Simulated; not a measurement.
# IrSe₂: crystal structure

IrSe₂ in the orthorhombic space group Pnma; a = 20.906 Å, b = 3.759 Å and c = 5.926 Å. This is the relaxed structure, by PBEsol.

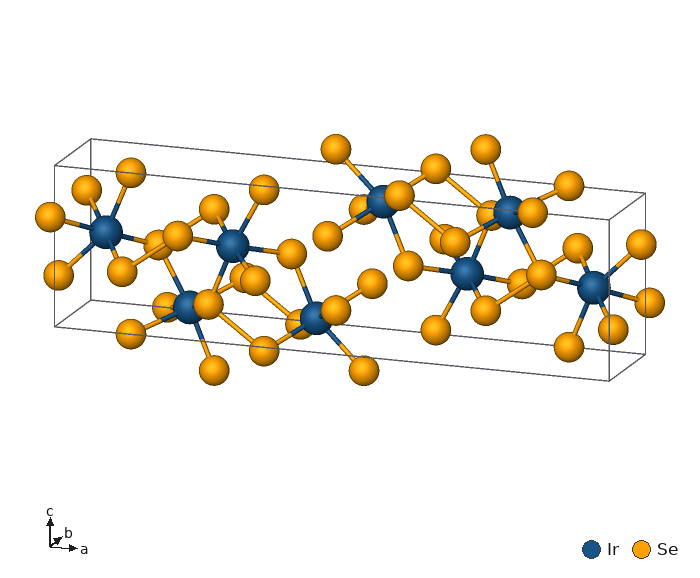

The frame is the conventional cell. Atoms beyond the cell are drawn where they complete the neighbours of those inside.

Of the 8 Ir atoms in the cell, 4 have six Se neighbours, 2.41–2.51 Å away, at the corners of a distorted octahedron. The other 4 have six Se neighbours, 2.43–2.53 Å away. The bonds link all atoms into one three-dimensional net.

The conventional cell holds 8 formula units in 465.8 Å³, which makes a density of 9.99 g/cm³. The run says nothing on whether this crystal structure is the stable one.

Run time: 3.8 min on 4 threads of AMD EPYC 9R45 (Zen 5), shared host (cell relaxation, PBEsol, IrSe2, 24 atoms, k-mesh 2×10×7, cutoff 420 eV).
